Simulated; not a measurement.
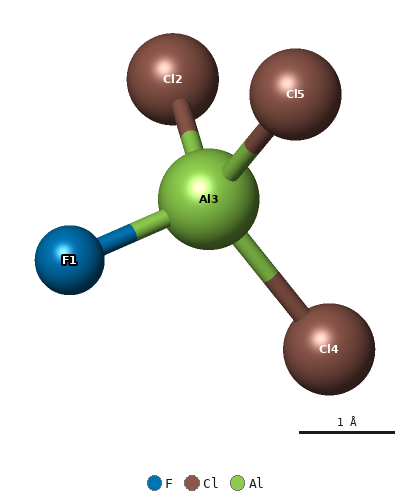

The structure as given in the input (ball-and-stick view, seen at a tilt; atoms are numbered from 1 in the order of the input). Sticks mark near contacts.

Run report: AlCl3F (charge −1), geometry relaxation

The run: geometry relaxation of AlCl3F, charge −1. Method and program: RKS PBE-D4/def2-SVPD.

Figures and captions count atoms from 1; the log counts them from 0 in places.

What the program printed:
```
Functional definition: PBE
  name "PBE"
  cite "Perdew, Burke & Ernzerhof, Phys. Rev. Lett. 77, 3865 (1996) doi:10.1103/PhysRevLett.77.3865"
  parent pbe
  parameter kappa = 0.804
  parameter beta = 0.06672455060314922
  exchange = pbe_x(kappa = kappa, mu = beta*pi^2/3)
  correlation = pbe_c(beta = beta)
1242 factors; their error is unknown
mean field evaluation 1: about -46855.1820 eV, gradient 1.5e1 eV
mean field evaluation 2: about -46854.2744 eV, gradient 2.8e1 eV
mean field evaluation 4: about -46855.6890 eV, gradient 1.4e0 eV
mean field evaluation 8: about -46855.6351 eV, gradient 1.2e-2 eV
mean field -46855.63508049 eV, -1721.9128293178 hartree, gradient 3.5e-5 eV, S^2 0.000000; 0 other end points of the search recorded, 0 dependent functions left out
the calculation of the forces begins
reference -46855.63512251 eV, -1721.9128308621 hartree; 37, 37 occupied and 91, 91 virtual orbitals, 1242 factors
relax step   1: F+E_penalty+E_count = -46855.82981909 eV  Δ(F+E_penalty+E_count) = +0.000e0 eV  max|allowed force component| = 1.225e0 eV/Å  Δτ_max = 0.0000 Å  (23 SCF iters, accepted)
these checks for a lower state are left out or cut short: starts, cluster_reference, orbital_swaps, neighbouring_geometries, increment
1242 factors; their error is unknown
mean field evaluation 16: about -46855.8396 eV, gradient 4.6e-2 eV
mean field -46855.78246176 eV, -1721.9182454797 hartree, gradient 8.3e-5 eV, S^2 0.000000; 0 other end points of the search recorded, 0 dependent functions left out
the calculation of the forces begins
reference -46855.78250425 eV, -1721.9182470412 hartree; 37, 37 occupied and 91, 91 virtual orbitals, 1242 factors
relax step   2: F+E_penalty+E_count = -46855.97111656 eV  Δ(F+E_penalty+E_count) = -1.413e-1 eV  max|allowed force component| = 3.239e-1 eV/Å  Δτ_max = 0.0615 Å  (24 SCF iters, accepted)
these checks for a lower state are left out or cut short: starts, cluster_reference, orbital_swaps, neighbouring_geometries, increment
1242 factors; their error is unknown
mean field -46855.79144627 eV, -1721.9185756544 hartree, gradient 7.9e-5 eV, S^2 0.000000; 0 other end points of the search recorded, 0 dependent functions left out
the calculation of the forces begins
reference -46855.79148904 eV, -1721.9185772259 hartree; 37, 37 occupied and 91, 91 virtual orbitals, 1242 factors
relax step   3: F+E_penalty+E_count = -46855.97824528 eV  Δ(F+E_penalty+E_count) = -7.129e-3 eV  max|allowed force component| = 2.712e-1 eV/Å  Δτ_max = 0.0343 Å  (24 SCF iters, accepted)
these checks for a lower state are left out or cut short: starts, cluster_reference, orbital_swaps, neighbouring_geometries, increment
1242 factors; their error is unknown
mean field -46855.79338655 eV, -1721.9186469584 hartree, gradient 7.2e-5 eV, S^2 0.000000; 0 other end points of the search recorded, 0 dependent functions left out
the calculation of the forces begins
reference -46855.79342925 eV, -1721.9186485275 hartree; 37, 37 occupied and 91, 91 virtual orbitals, 1242 factors
relax step   4: F+E_penalty+E_count = -46855.98027578 eV  Δ(F+E_penalty+E_count) = -2.031e-3 eV  max|allowed force component| = 1.937e-2 eV/Å  Δτ_max = 0.0118 Å  (25 SCF iters, accepted)
1242 factors; their error is unknown
mean field evaluation 32: about -46855.2107 eV, gradient 1.6e1 eV
```

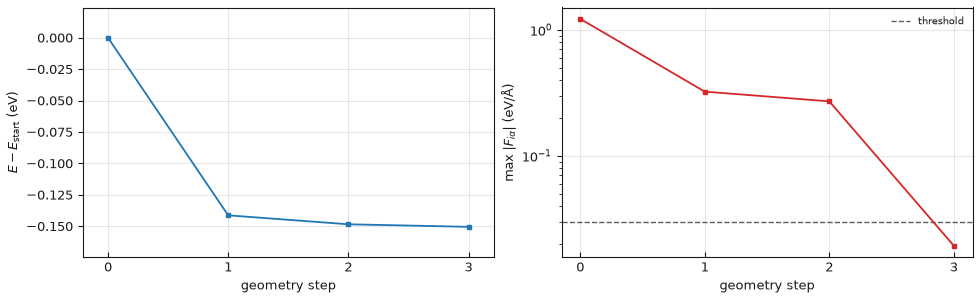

Progress of the relaxation, step by step (the first geometry is step 0 here and step 1 in the log).

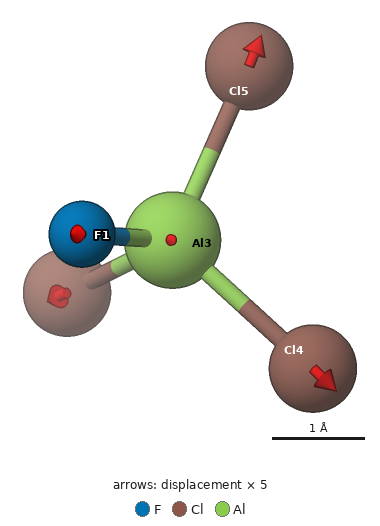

The starting structure with the displacements as red arrows, magnified 5 times (ball-and-stick view, seen at a tilt). The two geometries are laid on each other by the best rigid fit. Over 3 geometry steps the energy falls by 0.150 eV. The largest force component goes from 1.2 to 0.019 eV/Å. The largest moves after the best rigid fit, 0.076 Å, are those of Cl4 and Cl5. By element the largest moves are Cl 0.076 Å, F 0.043 Å, Al 0.018 Å. Among the contacts that change: Al3–Cl4 2.110 → 2.191 Å, F1–Al3 1.694 → 1.719 Å. (Atoms are counted from 1 in the order of the input.)

```
mean field -46855.79338655 eV, -1721.9186469584 hartree, gradient 7.2e-5 eV, S^2 0.000000; 1 other end points of the search recorded, 0 dependent functions left out
the calculation of the forces begins
reference -46855.79342925 eV, -1721.9186485275 hartree; 37, 37 occupied and 91, 91 virtual orbitals, 1242 factors
Total energy: -46855.98031848 eV, -1721.9255165801 hartree
Atom 0 at    -0.502550     0.415396    -1.693451 Å, force    -0.001802     0.002536    -0.008923 eV/Å
Atom 1 at     1.858333     1.033338     0.384945 Å, force    -0.006171    -0.002609    -0.003352 eV/Å
Atom 2 at    -0.026440     0.022042    -0.089638 Å, force     0.004947    -0.005076     0.019366 eV/Å
Atom 3 at     0.246795    -2.144926     0.082913 Å, force    -0.000850     0.006323    -0.002009 eV/Å
Atom 4 at    -1.576039     0.674150     1.315232 Å, force     0.003876    -0.001173    -0.005083 eV/Å
Dipole moment:     0.030094    -0.024613     0.100678 e Å
```

Trajectory as extended XYZ (Å, eV, eV/Å), 4 frames, from step=1 to step=4:
```
5
Properties=species:S:1:pos:R:3:forces:R:3 step=1 energy=-46855.82982
F    -0.4917    0.4050   -1.6534   -0.2051   0.1752  -0.7057
Cl    1.7943    0.9969    0.3740    1.0627   0.5750   0.2554
Al   -0.0208    0.0183   -0.0727   -0.1262   0.0995  -0.4263
Cl    0.2383   -2.0700    0.0817    0.1536  -1.2251   0.0867
Cl   -1.5200    0.6498    1.2704   -0.8849   0.3754   0.7899
5
Properties=species:S:1:pos:R:3:forces:R:3 step=2 energy=-46855.97112
F    -0.4957    0.4106   -1.6726   -0.0979   0.0788  -0.3239
Cl    1.8446    1.0284    0.3758    0.2107   0.1060   0.0697
Al   -0.0243    0.0196   -0.0804    0.0165  -0.0124   0.0495
Cl    0.2438   -2.1305    0.0760    0.0333  -0.2377   0.0361
Cl   -1.5684    0.6720    1.3012   -0.1627   0.0653   0.1686
5
Properties=species:S:1:pos:R:3:forces:R:3 step=3 energy=-46855.97824
F    -0.5054    0.4183   -1.7045    0.0798  -0.0668   0.2712
Cl    1.8575    1.0316    0.3878    0.0035   0.0049  -0.0061
Al   -0.0260    0.0214   -0.0874   -0.0749   0.0625  -0.2537
Cl    0.2476   -2.1440    0.0864   -0.0017  -0.0043  -0.0074
Cl   -1.5737    0.6727    1.3178   -0.0067   0.0037  -0.0041
5
Properties=species:S:1:pos:R:3:forces:R:3 step=4 energy=-46855.98028
F    -0.5026    0.4154   -1.6935   -0.0018   0.0025  -0.0089
Cl    1.8583    1.0333    0.3849   -0.0062  -0.0026  -0.0034
Al   -0.0264    0.0220   -0.0896    0.0049  -0.0051   0.0194
Cl    0.2468   -2.1449    0.0829   -0.0008   0.0063  -0.0020
Cl   -1.5760    0.6742    1.3152    0.0039  -0.0012  -0.0051
```

This output came from the following input.

Input file:
```yaml
crystal:
  periodic: [false, false, false]
  atoms:
    - {symbol: F, position_ang: [-0.491700, 0.405000, -1.653400]}
    - {symbol: Cl, position_ang: [1.794300, 0.996900, 0.374000]}
    - {symbol: Al, position_ang: [-0.020800, 0.018300, -0.072700]}
    - {symbol: Cl, position_ang: [0.238300, -2.070000, 0.081700]}
    - {symbol: Cl, position_ang: [-1.520000, 0.649800, 1.270400]}
basis:
  gaussian: {orbitals: def2-SVPD}
total_charge: -1
hamiltonian: {xc: pbe, dispersion: d4}
relax: {f_tol: 0.03, max_steps: 250}
```

Run as:
```bash
dft run in.yaml --threads 4 --pin off --events-out ev --progress --plain --max-ram 9574MiB
```

Key numbers:

| quantity | value |
| --- | --- |
| outcome | converged |
| total energy | −46855.9803 eV |
| mean-field energy | −46855.7934 eV |
| dispersion energy | −0.1869 eV |
| SCF solution under orbital rotations | stable |
| largest force (length of the vector) at the end | 0.021 eV/Å |
| hardware | 4 threads of Intel Xeon, 31 GiB of memory available, shared host |
| wall time | 3.8 s (CPU time 13 s) |
| peak memory | 0.22 GiB |
